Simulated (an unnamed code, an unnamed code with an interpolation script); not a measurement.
# ThSeO (P4/nmm): what limits a Wannier interpolation of GW

How do the Wannier model and the GW settings move the interpolated bands of ThSeO (P4/nmm)?

Program: the unnamed code. Level of theory: maximally localised Wannier functions, LDA, plane waves, PAW; PAW set soft_1. Results are calculated unless marked as measured.

## 1. Starting point

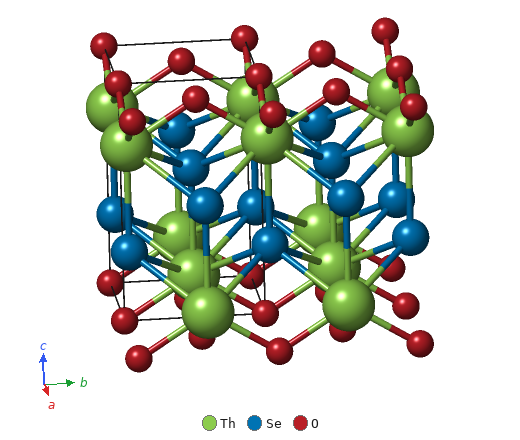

The cell as given, slightly off an axis (thorium green, selenium blue, oxygen red). 2×2×1 cells are drawn. Some periodic images of atoms are drawn too.

The cell and positions come from the Crystallography Open Database and are kept as given unless a step says otherwise. Spin-orbit coupling is left out unless a step names it.

## 2. Wannier model on 8×8×4

Contents of input.yaml:

```yaml
crystal:
  lattice:
    - [4.038, 0.0, 0.0]
    - [0.0, 4.038, 0.0]
    - [0.0, 0.0, 7.03]
  atoms:
    - { symbol: Th, position: [0.0, 0.5, 0.18] }
    - { symbol: Th, position: [0.5, 0.0, 0.82] }
    - { symbol: Se, position: [0.0, 0.5, 0.63] }
    - { symbol: Se, position: [0.5, 0.0, 0.37] }
    - { symbol: O, position: [0.0, 0.0, 0.0] }
    - { symbol: O, position: [0.5, 0.5, 0.0] }
kpoints:
  mp_grid: { grid: [4, 4, 2] }
hamiltonian:
  xc: lda
  pseudopotentials: { kind: paw, paw: { folder: soft_1 }, xc_functional: pbe }
scf:
  occupations: { method: fixed }
  n_extra_bands: 60
output:
  wannier:
    kmesh: [8, 8, 4]
    projections:
      - { species: O, l: p, shell: 2 }
      - { species: Se, l: p, shell: 4 }
      - { species: Th, l: f, shell: 5 }
    minimise: true
    write_hr: true
    seedname: w
    conv_tol: 1.0e-06
    max_iter: 20000
    stability_check: false
    disentanglement:
      window: [6.52, 19.49]
      frozen_window: [6.52, 16.0]
      conv_tol: 1.0e-08
```

The run is started by

```bash
$ dft run input.yaml --threads 8 --pin off --max-ram 18432MiB --backend cpu --events-out ev --progress --plain --runs-dir out
```

Numbers of over 12 decimals in the logs are rounded to 6 here.

The log of the run:

```text
Th: projections on atomic orbitals take those of the free atom [Xe 4f14 5d10] 5f0 6s2 6p6 6d2 7s2, of charge +0.00 (hamiltonian.pseudopotentials.projection_atoms); the dataset's partial waves leave at most 9.7e-5 of an orbital's norm unspanned inside its sphere
scf.n_extra_bands = 60 over 34 filled bands (N_el = 68.0): the run solves 94 bands
Engine: dft, x86_64-unknown-linux-gnu
Pseudopotentials: kind: paw
Pseudopotential: Th, paw, valence charge 12, recommended cutoff 420 eV (normal), soft_1/Th.paw
Pseudopotential: Se, paw, valence charge 16, recommended cutoff 420 eV (normal), soft_1/Se.paw
Pseudopotential: O, paw, valence charge 6, recommended cutoff 420 eV (normal), soft_1/O.paw
Functional definition: SPW92
  exchange = slater_x
  correlation = pw_c
Crystal: 6 atoms, lattice volume = 114.627 Å³
Basis set: ecut = 420 eV, 2255 PW (Γ)
Bands: 94, of which v1, the nominal top of the filled ones, is band 34 counted from 1 (33 counted from 0)
Symmetry: 16 space group operations
Space group: P4/nmm (ITA 129), of the structure as read, at distance tolerance 4.9e-5 Å
k-points: 12 of 32
Non-local potential: Th, projectors of the file, l = 0: 3, l = 1: 2, l = 2: 2, l = 3: 3
Non-local potential: Se, projectors of the file, l = 0: 2, l = 1: 2, l = 2: 3, l = 3: 1
Non-local potential: O, projectors of the file, l = 0: 2, l = 1: 2, l = 2: 1
PAW form: soft (Blöchl's): semilocal exchange-correlation on the pseudo side does not see the compensation charge
PAW frozen core: Th, regenerated for the run's functional, and the local potential with it (the file was generated under x = pbe(κ = 0.804, μ = 0.219515), c = pbe(β = 0.066725))
PAW frozen core: Se, regenerated for the run's functional, and the local potential with it (the file was generated under x = pbe(κ = 0.804, μ = 0.219515), c = pbe(β = 0.066725))
PAW frozen core: O, regenerated for the run's functional, and the local potential with it (the file was generated under x = pbe(κ = 0.804, μ = 0.219515), c = pbe(β = 0.066725))
PAW one-centre angular grid: Th, 590 points (default); XC on 64 Gauss nodes
PAW one-centre angular grid: Se, 590 points (default); XC on 64 Gauss nodes
PAW one-centre angular grid: O, 110 points (default); XC on 64 Gauss nodes
Initial density: superposition of atomic densities (chi_scale 0.1, normalization cell, long waves kept (reshape's long-wave potential 0.05 eV rms))
Initial wavefunctions: pseudopotential atomic-orbital guess
Functional: x = slater, c = lda
SCF iter   1: F=—  HF=-37644.412297 eV  |F-HF|=—  |Δ(HF+E_count)|=         —  Δρ=5.65e-2  dr2=3.81e0  ethr=3.10e-3  ⟨swp⟩=4.2  Hψ=3686  notcnv=0  defer=656
preconditioner: auto → Resta (q_TF=auto, 2.501 Å⁻¹)  ε∞=2.1  [insulator: Δε(μ)=0.171 eV  Ē_g=21.688 eV  n_scr=36 (ndim 8)  ℏωp=23.0 eV  f_vac=0.000  ε∞_Penn≈2.1]
SCF iter   2: F=—  HF=-37643.813212 eV  |F-HF|=—  |Δ(HF+E_count)|=   5.99e-1  Δρ=3.38e-2  dr2=1.10e0  ethr=3.10e-3  ⟨swp⟩=2.0  Hψ=1518  notcnv=0  defer=640
SCF iter   3: F=—  HF=-37643.619629 eV  |F-HF|=—  |Δ(HF+E_count)|=   1.94e-1  Δρ=1.39e-2  dr2=1.39e-1  ethr=1.62e-3  ⟨swp⟩=2.0  Hψ=1262  notcnv=0  defer=677
SCF iter   4: F=—  HF=-37643.609288 eV  |F-HF|=—  |Δ(HF+E_count)|=   1.03e-2  Δρ=3.72e-3  dr2=2.23e-2  ethr=2.05e-4  ⟨swp⟩=2.0  Hψ=848  notcnv=0  defer=694
SCF iter   5: F=—  HF=-37643.605715 eV  |F-HF|=—  |Δ(HF+E_count)|=   3.57e-3  Δρ=1.01e-3  dr2=1.15e-3  ethr=3.28e-5  ⟨swp⟩=2.0  Hψ=687  notcnv=0  defer=696
SCF iter   6: F=—  HF=-37643.605661 eV  |F-HF|=—  |Δ(HF+E_count)|=   5.40e-5  Δρ=3.04e-4  dr2=5.39e-5  ethr=1.70e-6  ⟨swp⟩=1.7  Hψ=1238  notcnv=0  defer=688
SCF iter   7: F=—  HF=-37643.605683 eV  |F-HF|=—  |Δ(HF+E_count)|=   2.21e-5  Δρ=7.04e-5  dr2=3.70e-6  ethr=7.93e-8  ⟨swp⟩=2.0  Hψ=982  notcnv=0  defer=636
SCF iter   8: F=—  HF=-37643.605680 eV  |F-HF|=—  |Δ(HF+E_count)|=   3.17e-6  Δρ=2.22e-5  dr2=3.45e-7  ethr=5.44e-9  ⟨swp⟩=2.0  Hψ=899  notcnv=0  defer=636
SCF iter   9: F=-37643.605680 eV  HF=-37643.605680 eV  |F-HF|=8.67e-9  |Δ(HF+E_count)|=   1.40e-8  Δρ=3.31e-6  dr2=1.31e-8  ethr=1.47e-10  ⟨swp⟩=13.0  Hψ=8616  notcnv=0
SCF 1 converged in 9 iterations: F = -37643.605680 eV  dr2 = 1.31e-8
[...]
NSCF: frozen V_eff on 49 k-points
the Wannier pass solved 49 of the 256 points of its mesh, and has the states at the others by symmetry: states obtained by the crystal's operations at points that were solved too leave a residual of 4.80e-13 eV (read by the count's bands and the next), within 6.67e-6 eV
SCF converged after 9 iterations
Free energy (F): -37643.605680 eV
Harris-Foulkes:  -37643.605680 eV  (|F-HF|=8.67e-9)
Internal energy: -37643.605680 eV  (E = F + TS)
E sigma→0 (E₀):  -37643.605680 eV
Fermi energy:    13.037390 eV
--- Per-component energies (eV) ---
  E_band       = -623.569317
  E_kinetic    = 1007.687077
  E_local      = -6164.801339  (includes V_loc(G=0)·N_el)
  E_nonlocal   = -288.155723
  E_hartree    = 3062.863042
  E_xc         = -1500.385007
  E_vxc        = -727.164786  (∫ρ·V_xc dr)
  E_paw        = -27372.394398  (= ΣΔE_a)
  E_vpaw       = -576.865373  (= ΣTr[D̂ρ^β])
  E_aug_tail   = 0.000807  (compensation charges beyond the density's cutoff)
  E_ewald      = -6393.530268
  E_core_change = 5.110130  (= ΣΔE_core)
  E_smearing   = -0.000000  (= −TS)
  E_closure    = 0.000000  (closes the sum)
  Σ components = -37643.605680   (vs F -37643.605680, Δ=0.00e0)
--- Band table (eV; the first three rows and the last of 12) ---
  k-point 0: bands = [... 30 lower, 10.8966, 12.4022, 13.0374, 13.0374, 13.6979, 14.7782, 14.9062, 15.4463, ... 56 higher]
  k-point 1: bands = [... 30 lower, 11.2138, 11.2176, 12.6125, 12.6125, 14.2063, 14.2942, 14.9093, 15.6147, ... 56 higher]
  k-point 2: bands = [... 30 lower, 10.8013, 11.4934, 12.1858, 12.2010, 14.5719, 15.1316, 15.2345, 15.2768, ... 56 higher]
  k-point 11: bands = [... 30 lower, 11.1753, 11.1753, 11.6757, 11.6757, 15.1910, 15.1910, 15.4301, 15.4301, ... 56 higher]
Error: <dir> a combination of the trial orbitals is all but absent from the optimal subspace at ik = 0: its weight there is 5.8e-15 of the largest combination's or less, which the computation cannot tell from zero, so that the projections give no starting gauge (the trial orbitals are those of output.wannier.projections, and ik = 0 is k-point 1 of the .win and .amn files); move output.wannier.disentanglement.frozen_window, whose bands are always kept in the subspace
```

Wall time 15 s (8 threads of AMD EPYC 7B13 (Zen 3), shared host); peak memory 1.5 GiB.

The run ended with an error after its SCF cycle had converged; no result of it is taken.

The program's message: “Error: <dir> a combination of the trial orbitals is all but absent from the optimal subspace at ik = 0: its weight there is 5.8e-15 of the largest combination's or less, which the computation cannot t …”

## 3. Wannier model on 8×8×4

Localised functions give a small Hamiltonian that interpolates between mesh points at no cost.

Edit input.yaml of step 2 so:

```diff
@@ -26,2 +26,3 @@
       - { species: Se, l: p, shell: 4 }
+      - { species: Th, l: d, shell: 6 }
       - { species: Th, l: f, shell: 5 }
@@ -34,4 +35,4 @@
     disentanglement:
-      window: [6.52, 19.49]
-      frozen_window: [6.52, 16.0]
+      window: [6.52, 21.9]
+      frozen_window: [6.52, 17.7]
       conv_tol: 1.0e-08
```

The log of the run:

```text
[...]
Crystal: 6 atoms, lattice volume = 114.627 Å³
Basis set: ecut = 420 eV, 2255 PW (Γ)
Bands: 94, of which v1, the nominal top of the filled ones, is band 34 counted from 1 (33 counted from 0)
Symmetry: 16 space group operations
[...]
k-points: 12 of 32
[...]
SCF iter   1: F=—  HF=-37644.412297 eV  |F-HF|=—  |Δ(HF+E_count)|=         —  Δρ=5.65e-2  dr2=3.81e0  ethr=3.10e-3  ⟨swp⟩=4.2  Hψ=3686  notcnv=0  defer=656
[...]
SCF iter   9: F=-37643.605680 eV  HF=-37643.605680 eV  |F-HF|=8.67e-9  |Δ(HF+E_count)|=   1.40e-8  Δρ=3.31e-6  dr2=1.31e-8  ethr=1.47e-10  ⟨swp⟩=13.0  Hψ=8616  notcnv=0
SCF 1 converged in 9 iterations: F = -37643.605680 eV  dr2 = 1.31e-8
[...]
NSCF: frozen V_eff on 49 k-points
[...]
SCF converged after 9 iterations
Free energy (F): -37643.605680 eV
[...]
Internal energy: -37643.605680 eV  (E = F + TS)
E sigma→0 (E₀):  -37643.605680 eV
Fermi energy:    13.037390 eV
[...]
--- Band table (eV; the first three rows and the last of 12) ---
  k-point 0: bands = [... 30 lower, 10.8966, 12.4022, 13.0374, 13.0374, 13.6979, 14.7782, 14.9062, 15.4463, ... 56 higher]
  k-point 1: bands = [... 30 lower, 11.2138, 11.2176, 12.6125, 12.6125, 14.2063, 14.2942, 14.9093, 15.6147, ... 56 higher]
  k-point 2: bands = [... 30 lower, 10.8013, 11.4934, 12.1858, 12.2010, 14.5719, 15.1316, 15.2345, 15.2768, ... 56 higher]
  k-point 11: bands = [... 30 lower, 11.1753, 11.1753, 11.6757, 11.6757, 15.1910, 15.1910, 15.4301, 15.4301, ... 56 higher]
Wannier search: line search 1 of at most 20000: gauge-dependent spread (as the search counts it) 13.3549116 Å², largest recent change 6.8e-1 Å² against conv_tol 1.0e-6 Å², 0 stops escaped
[...]
```

Wall time 24 s (8 threads); peak memory 1.5 GiB; 2.2 min of CPU time.

Numbers from this step:

| Property | Result |
| --- | --- |
| gauge-invariant spread | 58.24 Å² |
| diagonal spread | 0.09226 Å² |
| off-diagonal spread | 9.745 Å² |
| total spread | 68.08 Å² |
| least projectability | 0.4480 |
| localisation steps | 518 |
| disentanglement steps | 67 |
| r.m.s. interpolation error | 0.001341 eV |
| r.m.s. error near the gap | 0.001458 eV |

Near the gap the model misses directly solved bands by 1.5 meV r.m.s. and by 24 meV at most in the window tested. This tests the starting bands, not the corrections carried with them.

Frozen up to 4.66 eV; above it the model need not follow the bands. Electronic bands along the path, in eV, zero at the valence-band top:

| point | band 31 | band 32 | band 33 | band 34 | band 35 | band 36 | band 37 | band 38 |
| --- | --- | --- | --- | --- | --- | --- | --- | --- |
| Γ | -2.14 | -0.64 | 0.00 | 0.00 | 0.66 | 1.74 | 1.87 | 2.41 |
| X | -1.91 | -1.91 | -1.41 | -1.41 | 1.84 | 1.84 | 2.59 | 2.59 |
| M | -2.35 | -2.35 | -1.40 | -1.40 | 1.98 | 1.98 | 2.39 | 2.39 |
| Γ | -2.14 | -0.64 | 0.00 | 0.00 | 0.66 | 1.74 | 1.87 | 2.41 |
| Z | -1.82 | -1.82 | -0.42 | -0.42 | 1.17 | 1.26 | 1.87 | 2.58 |
| R | -1.77 | -1.77 | -1.29 | -1.29 | 2.05 | 2.05 | 2.51 | 2.51 |
| A | -1.86 | -1.86 | -1.36 | -1.36 | 2.15 | 2.15 | 2.39 | 2.39 |
| Z | -1.82 | -1.82 | -0.42 | -0.42 | 1.17 | 1.26 | 1.87 | 2.58 |
| jump to X | -1.91 | -1.91 | -1.41 | -1.41 | 1.84 | 1.84 | 2.59 | 2.59 |
| R | -1.77 | -1.77 | -1.29 | -1.29 | 2.05 | 2.05 | 2.51 | 2.51 |
| jump to M | -2.35 | -2.35 | -1.40 | -1.40 | 1.98 | 1.98 | 2.39 | 2.39 |
| A | -1.86 | -1.86 | -1.36 | -1.36 | 2.15 | 2.15 | 2.39 | 2.39 |

The same for Kohn-Sham, solved directly:

| point | band 31 | band 32 | band 33 | band 34 | band 35 | band 36 | band 37 | band 38 |
| --- | --- | --- | --- | --- | --- | --- | --- | --- |
| Γ | -2.14 | -0.64 | 0.00 | 0.00 | 0.66 | 1.74 | 1.87 | 2.41 |
| X | -1.91 | -1.91 | -1.41 | -1.41 | 1.84 | 1.84 | 2.59 | 2.59 |
| M | -2.35 | -2.35 | -1.40 | -1.40 | 1.98 | 1.98 | 2.39 | 2.39 |
| Γ | -2.14 | -0.64 | 0.00 | 0.00 | 0.66 | 1.74 | 1.87 | 2.41 |
| Z | -1.82 | -1.82 | -0.42 | -0.42 | 1.17 | 1.26 | 1.87 | 2.58 |
| R | -1.77 | -1.77 | -1.29 | -1.29 | 2.05 | 2.05 | 2.51 | 2.51 |
| A | -1.86 | -1.86 | -1.36 | -1.36 | 2.15 | 2.15 | 2.39 | 2.39 |
| Z | -1.82 | -1.82 | -0.42 | -0.42 | 1.17 | 1.26 | 1.87 | 2.58 |
| X | -1.91 | -1.91 | -1.41 | -1.41 | 1.84 | 1.84 | 2.59 | 2.59 |
| R | -1.77 | -1.77 | -1.29 | -1.29 | 2.05 | 2.05 | 2.51 | 2.51 |
| M | -2.35 | -2.35 | -1.40 | -1.40 | 1.98 | 1.98 | 2.39 | 2.39 |
| A | -1.86 | -1.86 | -1.36 | -1.36 | 2.15 | 2.15 | 2.39 | 2.39 |

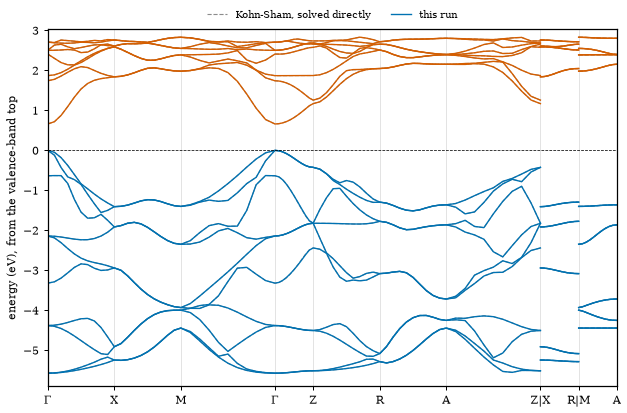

Electronic bands along the path; lines of filled and empty bands in two colours; dashed: Kohn-Sham, solved directly.

## 4. Wannier model on 4×4×2

Edit input.yaml of step 3 so:

```diff
@@ -22,3 +22,3 @@
   wannier:
-    kmesh: [8, 8, 4]
+    kmesh: [4, 4, 2]
     projections:
```

The log of the run:

```text
[...]
Crystal: 6 atoms, lattice volume = 114.627 Å³
Basis set: ecut = 420 eV, 2255 PW (Γ)
Bands: 94, of which v1, the nominal top of the filled ones, is band 34 counted from 1 (33 counted from 0)
Symmetry: 16 space group operations
[...]
k-points: 12 of 32
[...]
SCF iter   1: F=—  HF=-37644.412297 eV  |F-HF|=—  |Δ(HF+E_count)|=         —  Δρ=5.65e-2  dr2=3.81e0  ethr=3.10e-3  ⟨swp⟩=4.2  Hψ=3686  notcnv=0  defer=656
[...]
SCF iter   9: F=-37643.605680 eV  HF=-37643.605680 eV  |F-HF|=8.67e-9  |Δ(HF+E_count)|=   1.40e-8  Δρ=3.31e-6  dr2=1.31e-8  ethr=1.47e-10  ⟨swp⟩=13.0  Hψ=8616  notcnv=0
SCF 1 converged in 9 iterations: F = -37643.605680 eV  dr2 = 1.31e-8
[...]
SCF converged after 9 iterations
Free energy (F): -37643.605680 eV
[...]
Internal energy: -37643.605680 eV  (E = F + TS)
E sigma→0 (E₀):  -37643.605680 eV
Fermi energy:    13.037390 eV
[...]
--- Band table (eV; the first three rows and the last of 12) ---
  k-point 0: bands = [... 30 lower, 10.8966, 12.4022, 13.0374, 13.0374, 13.6979, 14.7782, 14.9062, 15.4463, ... 56 higher]
  k-point 1: bands = [... 30 lower, 11.2138, 11.2176, 12.6125, 12.6125, 14.2063, 14.2942, 14.9093, 15.6147, ... 56 higher]
  k-point 2: bands = [... 30 lower, 10.8013, 11.4934, 12.1858, 12.2010, 14.5719, 15.1316, 15.2345, 15.2768, ... 56 higher]
  k-point 11: bands = [... 30 lower, 11.1753, 11.1753, 11.6757, 11.6757, 15.1910, 15.1910, 15.4301, 15.4301, ... 56 higher]
[...]
```

Elapsed: 4.5 s, on 8 threads; peak memory 0.83 GiB.

Numbers from this step:

```
gauge-invariant spread     : 51.61 Å²
diagonal spread            : 0.08917 Å²
off-diagonal spread        : 9.433 Å²
total spread               : 61.13 Å²
least projectability       : 0.4480
localisation steps         : 181
disentanglement steps      : 33
r.m.s. interpolation error : 0.01658 eV
r.m.s. error near the gap  : 0.01845 eV
```

Near the gap the model misses directly solved bands by 18.5 meV r.m.s. and by 272 meV at most in the window tested. This tests the starting bands, not the corrections carried with them.

Frozen up to 4.66 eV; above it the model need not follow the bands. Electronic bands along the path, in eV, zero at the valence-band top; v1 is the highest filled band, c1 the lowest empty one:

| point | v4 | v3 | v2 | v1 | c1 | c2 | c3 | c4 |
| --- | --- | --- | --- | --- | --- | --- | --- | --- |
| Γ | -2.14 | -0.64 | 0.00 | 0.00 | 0.66 | 1.74 | 1.87 | 2.41 |
| X | -1.91 | -1.91 | -1.41 | -1.41 | 1.84 | 1.84 | 2.59 | 2.59 |
| M | -2.35 | -2.35 | -1.40 | -1.40 | 1.98 | 1.98 | 2.39 | 2.39 |
| Γ | -2.14 | -0.64 | 0.00 | 0.00 | 0.66 | 1.74 | 1.87 | 2.41 |
| Z | -1.82 | -1.82 | -0.42 | -0.42 | 1.17 | 1.26 | 1.87 | 2.58 |
| R | -1.77 | -1.77 | -1.29 | -1.29 | 2.05 | 2.05 | 2.51 | 2.51 |
| A | -1.86 | -1.86 | -1.36 | -1.36 | 2.15 | 2.15 | 2.39 | 2.39 |
| Z | -1.82 | -1.82 | -0.42 | -0.42 | 1.17 | 1.26 | 1.87 | 2.58 |
| jump to X | -1.91 | -1.91 | -1.41 | -1.41 | 1.84 | 1.84 | 2.59 | 2.59 |
| R | -1.77 | -1.77 | -1.29 | -1.29 | 2.05 | 2.05 | 2.51 | 2.51 |
| jump to M | -2.35 | -2.35 | -1.40 | -1.40 | 1.98 | 1.98 | 2.39 | 2.39 |
| A | -1.86 | -1.86 | -1.36 | -1.36 | 2.15 | 2.15 | 2.39 | 2.39 |

The same for Kohn-Sham, solved directly:

| point | v4 | v3 | v2 | v1 | c1 | c2 | c3 | c4 |
| --- | --- | --- | --- | --- | --- | --- | --- | --- |
| Γ | -2.14 | -0.64 | 0.00 | 0.00 | 0.66 | 1.74 | 1.87 | 2.41 |
| X | -1.91 | -1.91 | -1.41 | -1.41 | 1.84 | 1.84 | 2.59 | 2.59 |
| M | -2.35 | -2.35 | -1.40 | -1.40 | 1.98 | 1.98 | 2.39 | 2.39 |
| Γ | -2.14 | -0.64 | 0.00 | 0.00 | 0.66 | 1.74 | 1.87 | 2.41 |
| Z | -1.82 | -1.82 | -0.42 | -0.42 | 1.17 | 1.26 | 1.87 | 2.58 |
| R | -1.77 | -1.77 | -1.29 | -1.29 | 2.05 | 2.05 | 2.51 | 2.51 |
| A | -1.86 | -1.86 | -1.36 | -1.36 | 2.15 | 2.15 | 2.39 | 2.39 |
| Z | -1.82 | -1.82 | -0.42 | -0.42 | 1.17 | 1.26 | 1.87 | 2.58 |
| X | -1.91 | -1.91 | -1.41 | -1.41 | 1.84 | 1.84 | 2.59 | 2.59 |
| R | -1.77 | -1.77 | -1.29 | -1.29 | 2.05 | 2.05 | 2.51 | 2.51 |
| M | -2.35 | -2.35 | -1.40 | -1.40 | 1.98 | 1.98 | 2.39 | 2.39 |
| A | -1.86 | -1.86 | -1.36 | -1.36 | 2.15 | 2.15 | 2.39 | 2.39 |

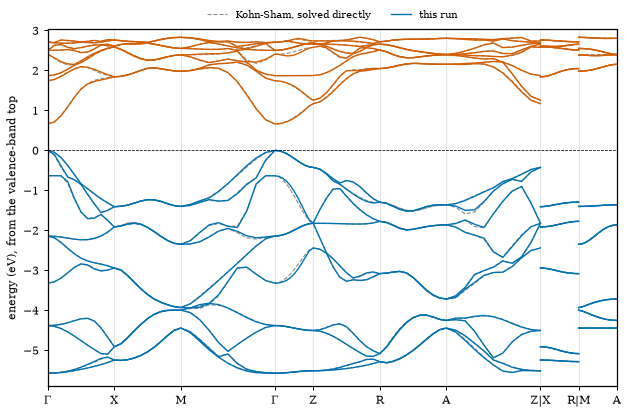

Electronic bands along the path; lines of filled and empty bands in two colours; dashed: Kohn-Sham, solved directly.

(Part 1 of 2 ends here.)

[Paths, hosts, dates, memory and timing lines, banners, echoed tables and standing remarks are left out of the program output.]

[Logs are printed without paths, hosts, clocks, repeated set-up lines and the standing remarks that a program may print on its own settings, such as how far it seeks lower states.]

[Runs of the session that timed out or met a known fault of the program may be left out.]

[Hosts, paths, dates, database ids (printed as entryN), source tags and the programs' standing remarks are cut or masked in the printed files.]
